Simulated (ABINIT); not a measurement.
## Optical response of MgTe

Aim: the dielectric function of MgTe, and the optical constants that follow from it.

Calculated with ABINIT 10.8.3; DFT, PBE, plane waves with norm-conserving potentials (PseudoDojo 0.4.1), scalar-relativistic, independent-particle linear optical response without local fields.

## 1. The structure

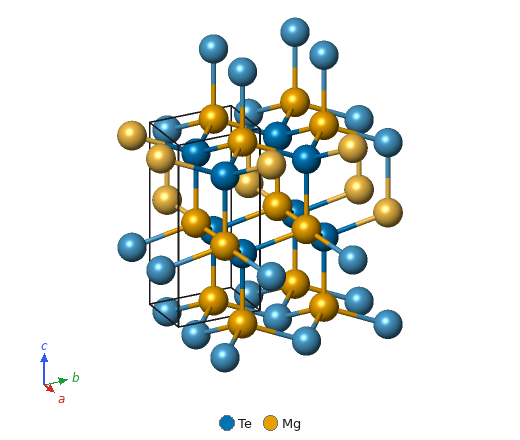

The cell as given, slightly off an axis (tellurium blue, magnesium orange). 2×2×1 cells are drawn. Some periodic images of atoms are drawn too.

## 2. Ground state, bands and velocity matrix elements

The self-consistent density comes first; it also tells whether there is a gap, which decides the occupations and the need for a Drude term.

This step: DFT, PBE, plane waves with norm-conserving potentials (PseudoDojo 0.4.1), scalar-relativistic, ground state, bands at fixed density and velocity matrix elements (ABINIT 10.8.3).

The input, run.abi:

```
# ground state, bands on a dense mesh, and the derivatives d/dk of the wave functions
ndtset 3

ngkpt1 6 6 3
shiftk1 0.0 0.0 0.0
tolvrs1 1.0d-12
nband1 30
prtden1 1

iscf2 -2
getden2 1
ngkpt2 9 9 5
shiftk2 0.0 0.0 0.0
kptopt2 1
nband2 63
nbdbuf2 4
tolwfr2 1.0d-14

optdriver3 8
wfk_task3 "wfk_ddk"
prtevk3 1
getwfk3 2
getden3 1
iscf3 -2
ngkpt3 9 9 5
shiftk3 0.0 0.0 0.0
kptopt3 1
nband3 63

nshiftk 1
occopt 3
tsmear 0.001837
ecut 45.0
nstep 80
iomode 3
chksymbreak 0
chkprim 0
chksymtnons 0
acell 3*1.0 Angstrom
rprim
  4.520000000000 0.000000000000 0.000000000000
  -2.260000000000 3.914434825100 0.000000000000
  0.000000000000 0.000000000000 7.330000000000
natom 4
ntypat 2
znucl 52 12
typat 1 1 2 2
xred
  0.666666666700 0.333333333300 0.885000000000
  0.333333333300 0.666666666700 0.385000000000
  0.666666666700 0.333333333300 0.500000000000
  0.333333333300 0.666666666700 0.000000000000
pseudos "Te.upf, Mg.upf"
```

The run is started by

```sh
$ mpirun -n 4 abinit run.abi
```

Numbers of over 12 decimals in the logs are rounded to 6 here.

Log:

```text
DATASET    1 : space group P6_3 m c (#186); Bravais hP (primitive hexag.)
 DATASET    2 : space group P6_3 m c (#186); Bravais hP (primitive hexag.)
 DATASET    3 : space group P6_3 m c (#186); Bravais hP (primitive hexag.)
            ngfft          54      54      90
                         0.01852    0.01852    0.11111    0.11111    0.05556    0.11111
                         0.02963    0.02963    0.01481    0.01481    0.02963    0.00494
                         0.00494    0.02963    0.02963    0.02963    0.02963    0.02963
                         0.05926    0.05926    0.02963    0.02963    0.05926    0.00988
                         0.00494    0.02963    0.02963    0.02963    0.02963    0.02963
                         0.05926    0.05926    0.02963    0.02963    0.05926    0.00988
                         0.02963    0.02963    0.01481    0.01481    0.02963    0.00494
                         0.00494    0.02963    0.02963    0.02963    0.02963    0.02963
                         0.05926    0.05926    0.02963    0.02963    0.05926    0.00988
                         0.00494    0.02963    0.02963    0.02963    0.02963    0.02963
                         0.05926    0.05926    0.02963    0.02963    0.05926    0.00988
== DATASET  1 ==================================================================
 Real(R)+Recip(G) space primitive vectors, cartesian coordinates (Bohr,Bohr^-1):
 R(1)=  8.5415621  0.0000000  0.0000000  G(1)=  0.1170746  0.0675931  0.0000000
 R(2)= -4.2707810  7.3972098  0.0000000  G(2)=  0.0000000  0.1351861  0.0000000
 R(3)=  0.0000000  0.0000000 13.8516925  G(3)=  0.0000000  0.0000000  0.0721933
 Unit cell volume ucvol=  8.7520155E+02 bohr^3
 Angles (23,13,12)=  9.00000000E+01  9.00000000E+01  1.20000000E+02 degrees
 getcut: wavevector=  0.0000  0.0000  0.0000  ngfft=  54  54  90
     iter   Etot(hartree)      deltaE(h)  residm     vres2
 ETOT  1  -327.81410011452    -3.278E+02 1.160E+00 1.468E+02
 ETOT  2  -328.63467832001    -8.206E-01 7.290E-03 1.410E+01
 ETOT  3  -328.63669321661    -2.015E-03 1.658E-03 6.278E-01
 ETOT  4  -328.63672360320    -3.039E-05 7.296E-04 1.530E-01
 ETOT  5  -328.63672958770    -5.985E-06 3.686E-04 2.015E-02
 ETOT  6  -328.63673009672    -5.090E-07 1.619E-04 1.891E-03
 ETOT  7  -328.63673020401    -1.073E-07 1.300E-04 1.162E-04
 ETOT  8  -328.63673020876    -4.751E-09 1.133E-04 1.298E-05
 ETOT  9  -328.63673020949    -7.373E-10 7.632E-05 1.019E-06
 ETOT 10  -328.63673020954    -4.360E-11 9.901E-05 4.873E-08
 ETOT 11  -328.63673020953     1.262E-11 4.295E-05 1.764E-09
 ETOT 12  -328.63673020955    -2.240E-11 7.868E-05 1.108E-10
 ETOT 13  -328.63673020955     1.194E-12 1.317E-04 6.278E-12
 ETOT 14  -328.63673020954     4.434E-12 2.871E-04 8.164E-14
 At SCF step   14       vres2   =  8.16E-14 < tolvrs=  1.00E-12 =>converged.
 Cartesian components of stress tensor (hartree/bohr^3)
  sigma(1 1)= -9.85630920E-05  sigma(3 2)=  0.00000000E+00
  sigma(2 2)= -9.85630920E-05  sigma(3 1)=  0.00000000E+00
  sigma(3 3)= -5.16100790E-05  sigma(2 1)=  0.00000000E+00
 Mean square residual over all n,k,spin=   85.861E-08; max=  28.708E-05
 Fermi (or HOMO) energy (hartree) =   0.12590   Average Vxc (hartree)=  -0.30792
 Eigenvalues (hartree) for nkpt=  14  k points:
 kpt#   1, nband= 30, wtk=  0.00926, kpt=  0.0000  0.0000  0.0000 (reduced coord)
  -2.68627   -2.68627   -1.46529   -1.46529   -1.46503   -1.46503   -1.46503   -1.46503
  -1.22018   -1.22018   -1.22018   -1.22018   -1.21985   -1.21984   -1.21968   -1.21968
  -1.21966   -1.21966   -0.30772   -0.28366   -0.04839    0.05281    0.05281    0.07128
   0.07128    0.07686    0.17044    0.18372    0.26856    0.28266
   2.00000    2.00000    2.00000    2.00000    2.00000    2.00000    2.00000    2.00000
   2.00000    2.00000    2.00000    2.00000    2.00000    2.00000    2.00000    2.00000
   2.00000    2.00000    2.00000    2.00000    2.00000    2.00000    2.00000    2.00000
   2.00000    2.00000    0.00000    0.00000    0.00000    0.00000
kinetic             :  1.81744916007447E+02
hartree             :  1.09546300585842E+02
xc                  : -6.51792549120266E+01
Ewald energy        : -1.56475161682822E+02
psp_core            :  5.46081415511553E+00
local_psp           : -3.08825348070603E+02
non_local_psp       : -9.49089962924939E+01
internal            : -3.28636730209542E+02
'-kT*entropy'       : -2.37893181125934E-14
total_energy        : -3.28636730209542E+02
total_energy_eV     : -8.94266100034810E+03
 Cartesian components of stress tensor (hartree/bohr^3)
  sigma(1 1)= -9.85630920E-05  sigma(3 2)=  0.00000000E+00
  sigma(2 2)= -9.85630920E-05  sigma(3 1)=  0.00000000E+00
  sigma(3 3)= -5.16100790E-05  sigma(2 1)=  0.00000000E+00
-Cartesian components of stress tensor (GPa)         [Pressure=  2.4394E+00 GPa]
== DATASET  2 ==================================================================
 Real(R)+Recip(G) space primitive vectors, cartesian coordinates (Bohr,Bohr^-1):
 R(1)=  8.5415621  0.0000000  0.0000000  G(1)=  0.1170746  0.0675931  0.0000000
 R(2)= -4.2707810  7.3972098  0.0000000  G(2)=  0.0000000  0.1351861  0.0000000
 R(3)=  0.0000000  0.0000000 13.8516925  G(3)=  0.0000000  0.0000000  0.0721933
 Unit cell volume ucvol=  8.7520155E+02 bohr^3
 Angles (23,13,12)=  9.00000000E+01  9.00000000E+01  1.20000000E+02 degrees
 getcut: wavevector=  0.0000  0.0000  0.0000  ngfft=  54  54  90
 Mean square residual over all n,k,spin=   51.233E-16; max=  99.919E-16
 Eigenvalues (hartree) for nkpt=  36  k points:
 kpt#   1, nband= 63, wtk=  0.00247, kpt=  0.0000  0.0000  0.0000 (reduced coord)
  -2.68627   -2.68627   -1.46529   -1.46529   -1.46503   -1.46503   -1.46503   -1.46503
  -1.22018   -1.22018   -1.22018   -1.22018   -1.21985   -1.21984   -1.21968   -1.21968
  -1.21966   -1.21966   -0.30772   -0.28366   -0.04839    0.05281    0.05281    0.07128
   0.07128    0.07686    0.17044    0.18372    0.26856    0.26856    0.28388    0.30432
   0.30432    0.34348    0.34348    0.37664    0.38281    0.41217    0.41217    0.41413
   0.44054    0.53076    0.54421    0.54421    0.59175    0.59175    0.61014    0.64324
   0.64324    0.67329    0.67329    0.74817    0.75244    0.77003    0.79487    0.86694
   0.86694    0.87032    0.87032    0.87276    0.89467    0.90743    0.92132
== DATASET  3 ==================================================================
            ngfft          54      54      90
                         0.01852    0.01852    0.11111    0.11111    0.05556    0.11111
                         0.02963    0.02963    0.01481    0.01481    0.02963    0.00494
                         0.00494    0.02963    0.02963    0.02963    0.02963    0.02963
                         0.05926    0.05926    0.02963    0.02963    0.05926    0.00988
                         0.00494    0.02963    0.02963    0.02963    0.02963    0.02963
                         0.05926    0.05926    0.02963    0.02963    0.05926    0.00988
                         0.02963    0.02963    0.01481    0.01481    0.02963    0.00494
                         0.00494    0.02963    0.02963    0.02963    0.02963    0.02963
                         0.05926    0.05926    0.02963    0.02963    0.05926    0.00988
                         0.00494    0.02963    0.02963    0.02963    0.02963    0.02963
                         0.05926    0.05926    0.02963    0.02963    0.05926    0.00988
[shortened to cell, iterations, levels, energies and stress; the echo of variables, forces, comments, warnings and credits are left out]
```

The job ended after 16 min (4 MPI ranks of AMD EPYC (Zen 3), shared host; peak memory 0.23 GiB).

Read-outs, printed or worked out from the files:

- total energy: -328.6 Ha
- gap on the k-mesh: 2.546 eV
- direct gap on the mesh: 2.546 eV

There is a gap, 2.55 eV on this mesh (points off the mesh can give less), so no carriers' term is needed.

## 3. Optical response

The spectrum is a sum over vertical transitions between filled and empty bands at the fixed density, so many empty bands are needed.

This step: DFT, PBE, plane waves with norm-conserving potentials (PseudoDojo 0.4.1), scalar-relativistic, independent-particle linear optical response without local fields (ABINIT 10.8.3).

The input, optic.abi:

```
&FILES
 ddkfile_1 = 'runo_DS3_1_EVK.nc',
 ddkfile_2 = 'runo_DS3_2_EVK.nc',
 ddkfile_3 = 'runo_DS3_3_EVK.nc',
 wfkfile = 'runo_DS2_WFK.nc'
/
&PARAMETERS
 broadening = 0.001470,
 domega = 0.0014700,
 maxomega = 0.58799,
 scissor = 0.0,
 tolerance = 0.002,
 nband_sum = 59
/
&COMPUTATIONS
 num_lin_comp = 2,
 lin_comp = 11, 33,
 num_nonlin_comp = 0,
 num_linel_comp = 0,
 num_nonlin2_comp = 0
/
```

The run is started by

```sh
$ optic optic.abi
```

Log:

```text

 OPTIC has originally been developed by
 S. Sharma, J. K. Dewhurst and C. Ambrosch-Draxl, Phys. Rev. B 67, 165332 (2003), and
 S. Sharma and C. Ambrosch-Draxl, Physica Scripta T 109 (2004).

 rprimd(bohr)      =   8.54156   0.00000   0.00000
                      -4.27078   7.39721   0.00000
                       0.00000   0.00000  13.85169
 natom             =       4
 nkpt,mband        =      36      63
 ecut              =  45.00000 Ha
 newocc: new Fermi energy is       0.123544 , with nelect=     52.000000, Number of bisection calls: 8
 Fermi level: 3.3618  (eV)

 fermie            =   0.12354 Ha   3.36180 eV
 Scissor shift     =   0.00000 Ha
 Tolerance on closeness to singularities     =   0.00200 Ha
 Smearing factor      =   0.00147 Ha
 Will use the antiresonant approximation (meaning that the antiresonant terms are neglected)
 Will not perform the bands decomposition
 linear coeffs to be calculated :
 11 33
 non-linear coeffs to be calculated :

 electronic part of electro-optic coeffs to be calculated :

 non-linear coeffs (V2) to be calculated :

 linear optic matrix elements will be printed :0
 optic : Call pmat2cart
 No scissor shift to be applied. Returning to main optic routine.
 optic : Call linopt
  linopt            1           1
 calculated the component:           1           1   of dielectric function
  with broadening:         (0.000000,1.46999999999999995E-003)
 and scissors shift:   0.000000
 energy window:   97.116246      eV   3.568956      Ha
  linopt            3           3
 calculated the component:           3           3   of dielectric function
  with broadening:         (0.000000,1.46999999999999995E-003)
 and scissors shift:   0.000000
 energy window:   97.116246      eV   3.568956      Ha
 optic : Call nlinopt
 optic : Call linelop
 optic : Call nonlinopt

================================================================================

 Calculation completed.
-
program: optic
version: 10.8.3
start_datetime:
end_datetime:
overall_cpu_time:           1.3
overall_wall_time:           1.3
mpi_procs: 1
omp_threads: 1
...
```

It took 2.2 s on 1 thread; peak memory 0.06 GiB.

Numbers from this step:

* electronic dielectric constant ε∞, mean over x, y and z (by symmetry where fewer were run): 5.981

The Im ε has structure finer than the step of the table below, so its rows give means over 1 eV, whole bins alone (the curve runs from 0.0400 to 15.9 eV). Peaks (eV: height): E ∥ x 4.5: 26.0, 5.4: 15.4; E ∥ z 4.1: 17.3, 4.4: 17.2, 4.5: 19.0, 4.8: 12.3, 5.0: 14.2, 5.4: 16.3, 5.5: 16.1.

Sum at mesh points, not converged in k; values under the direct gap are tails of Lorentzian lines. Im ε against photon energy; means over each step:

```
photon energy (eV)   E ∥ x   E ∥ z
                 1  0.0180  0.0199
                 2  0.0593   0.108
                 3   0.776   0.980
                 4    8.11    9.96
                 5    12.7    11.5
                 6    8.01    7.76
                 7    5.31    5.00
                 8    2.64    2.56
                 9    1.54    1.45
                10   0.805   0.946
                11   0.556   0.579
                12   0.423   0.458
                13   0.448   0.372
                14   0.341   0.315
                15   0.312   0.320
```

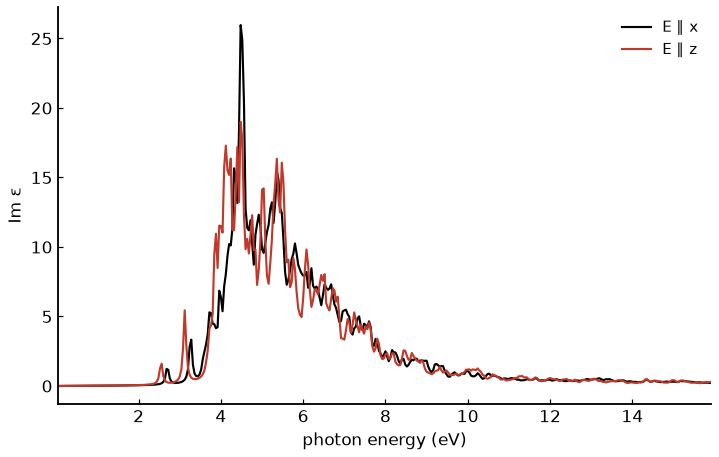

Im ε against photon energy.

The reflectivity at normal incidence has structure finer than the step of the table below, so its rows give means over 1 eV, whole bins alone (the curve runs from 0.0400 to 15.9 eV). Peaks (eV: height): E ∥ x 7.7: 63.2, 7.8: 63.3, 8.3: 61.4, 8.5: 60.8, 9.1: 64.0, 9.5: 70.2, 10.4: 63.0; E ∥ z 6.9: 61.5, 7.7: 63.0, 7.9: 64.1, 8.2: 61.3, 9.0: 68.2, 10.4: 65.0, 10.8: 63.6.

Sum at mesh points, not converged in k. The reflectivity at normal incidence by photon energy; means over each step:

```
photon energy (eV)  E ∥ x (%)  E ∥ z (%)
                 1       18.1       18.6
                 2       20.4       21.2
                 3       25.4       25.8
                 4       37.6       40.4
                 5       43.7       41.4
                 6       45.1       45.9
                 7       48.6       49.1
                 8       56.8       54.5
                 9       54.1       56.4
                10       55.6       50.3
                11       52.6       50.1
                12       40.9       41.6
                13       25.9       32.4
                14       23.9       21.9
                15       16.5       15.9
```

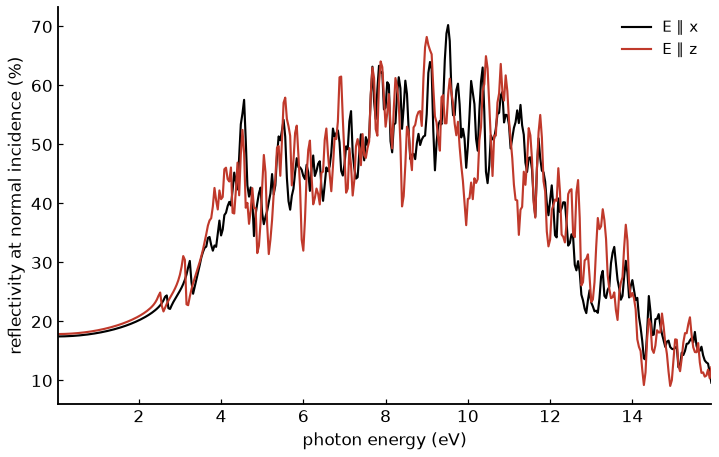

Reflectivity at normal incidence, plotted against photon energy.

The loss function −Im 1/ε at q → 0 has structure finer than the step of the table below, so its rows give means over 1 eV, whole bins alone (the curve runs from 0.0400 to 15.9 eV). Peaks (eV: height): E ∥ x 12.7: 2.67, 14.1: 3.63, 14.4: 3.26, 14.7: 3.27, 15.5: 3.24; E ∥ z 12.7: 3.03, 13.4: 3.57, 13.9: 4.61, 14.4: 3.10, 14.8: 3.46, 15.1: 2.90, 15.4: 3.60.

Sum at mesh points, not converged in k; values under the direct gap are tails of Lorentzian lines. The loss function −Im 1/ε at q → 0 by energy loss; means over each step:

```
energy loss (eV)    E ∥ x    E ∥ z
               1   4.7e-4   4.9e-4
               2  0.00116  0.00177
               3  0.00867   0.0111
               4   0.0264   0.0326
               5   0.0779   0.0836
               6    0.118    0.121
               7    0.143    0.148
               8    0.167    0.188
               9    0.253    0.250
              10    0.396    0.434
              11    0.666    0.711
              12     1.51     1.33
              13     2.15     2.38
              14     2.84     2.99
              15     2.75     2.65
```

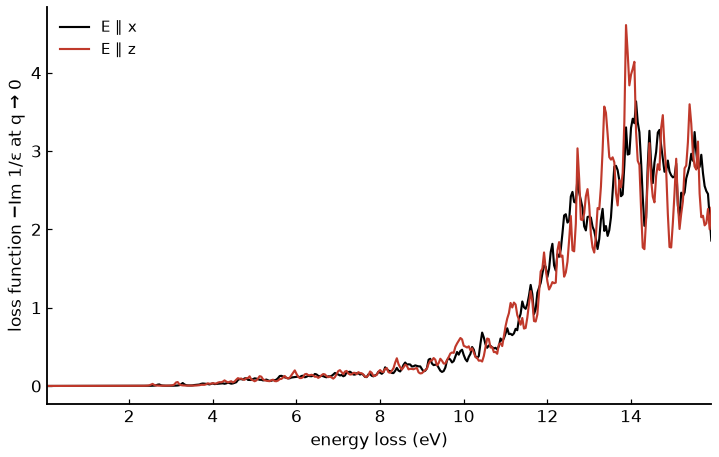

Loss function −Im 1/ε at q → 0, plotted against energy loss.

Optical constants at common wavelengths, from n + ik = √ε:

```
wavelength (nm)   n x    k x  R (%) x   1/α x   n z    k z  R (%) z   1/α z
            800  2.54  0.006     19.0   10 µm  2.58  0.007     19.5  9.2 µm
            532  2.73  0.015     21.5  2.8 µm  2.81  0.024     22.6  1.8 µm
            450  2.77  0.109     22.1  330 nm  2.92  0.040     24.0  902 nm
            405  3.09  0.051     26.1  627 nm  3.41  0.293     30.2  110 nm
            365  3.16  0.114     27.1  255 nm  3.26  0.076     28.2  381 nm
            248  2.47  2.000     38.4  9.9 nm  3.26  2.155     42.8  9.2 nm
            193  1.43  2.103     44.5  7.3 nm  1.77  2.180     43.0  7.0 nm
```

Below the direct gap, k and the depth come from the tails of the Lorentzian lines, not from transitions.

Rows near the edge hang on the gap, which this functional as a rule makes too small, and phonon-assisted absorption is left out.

## 4. Summary of results

| Item | Value |
| --- | --- |
| electronic dielectric constant ε∞, mean over x, y and z (by symmetry where fewer were run) (independent particles) | 5.98 |

In words: At this level (PBE, independent particles) MgTe has a mean ε∞ = 5.98 and n = 2.46 at 1550 nm (E ∥ x). On the mesh the gap is 2.55 eV and the least direct gap 2.55 eV. The static values by axis are 5.93 (x), 6.07 (z). Excitons and phonon-assisted transitions are missing, and so are local fields; PBE gaps are as a rule too small, which pulls the onset down and ε∞ up. Spin-orbit coupling is left out although heavy atoms are present. The sum runs over mesh points 0.18 Å⁻¹ apart with no interpolation, so peaks are partly noise of the mesh and static values carry its error.

[Logs are printed without paths, hosts, clocks, repeated set-up lines and the standing remarks that a program may print on its own settings, such as how far it seeks lower states.]

[Hosts, paths, dates, database ids (printed as entryN), source tags and the programs' standing remarks are cut or masked in the printed files.]
